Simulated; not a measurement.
# Mode Grüneisen parameters of AlAs

AlAs (space group F4̄3m, No. 216); a = 5.734 Å. Phonons computed with PBE in Quantum ESPRESSO and phonopy by finite displacements in a 3 × 3 × 3 supercell (a plane-wave cutoff of 544 eV and 6 × 6 × 6 k-points for the unit cell).

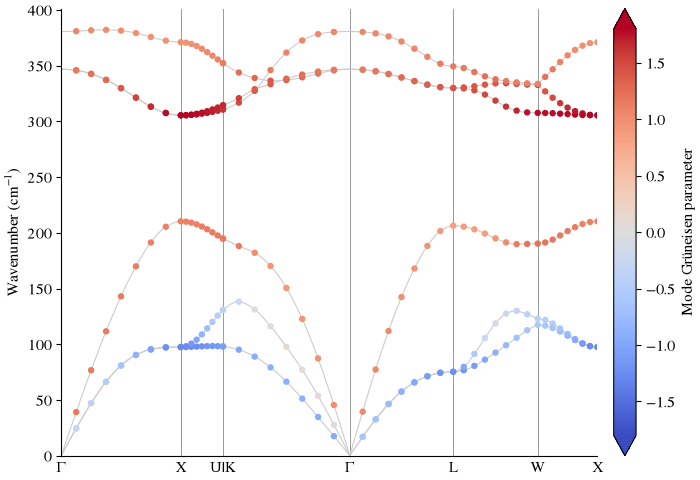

The Grüneisen parameter of a mode, −d ln ω / d ln V, tells how its frequency responds to a change of volume; here it comes from phonons at 98.5 and 101.5 % of the volume. Apart from Γ itself it runs on this path from −1.28 (at X, 97.5 cm⁻¹) to 1.80 (at X, 305 cm⁻¹). 32 % of the points are negative: these modes stiffen as the crystal expands, and where they dominate, at low temperature, they can make it contract on heating.

Wall times in the study that this comes from, which may hold more runs than are used here (PBE, AlAs, cutoff 40 Ry), on shared hosts:

| program | run | atoms | k-mesh | supercell | hardware | runs | wall time |
| --- | --- | --- | --- | --- | --- | --- | --- |
| Quantum ESPRESSO's pw.x | SCF | 2 | 6×6×6 | – | 4 MPI ranks of Intel Xeon 6975P-C (Granite Rapids) | 1 | 2.8 s |
| Quantum ESPRESSO's pw.x | cell relaxation | 2 | 8×8×8 | – | 4 MPI ranks of Intel Xeon 6975P-C (Granite Rapids) | 1 | 11 s |
| Quantum ESPRESSO's pw.x | SCF | 2 | 8×8×8 | – | 4 MPI ranks of Intel Xeon 6975P-C (Granite Rapids) | 6 | 3 to 4.1 s each |
| Quantum ESPRESSO's ph.x | phonons by linear response | 2 | 8×8×8 | – | 4 MPI ranks of Intel Xeon 6975P-C (Granite Rapids) | 6 | 20 to 22 s each |
| Quantum ESPRESSO's pw.x | SCF | 54 in the unit cell | 2×2×2 | 3×3×3 | 2 MPI ranks of Intel Xeon 6975P-C (Granite Rapids) | 7 | 16 to 19 min each |

Each time is that of one step. Some steps read the files of earlier runs, which need not all be listed here.

[This study's Quantum ESPRESSO runs used version 7.5.]
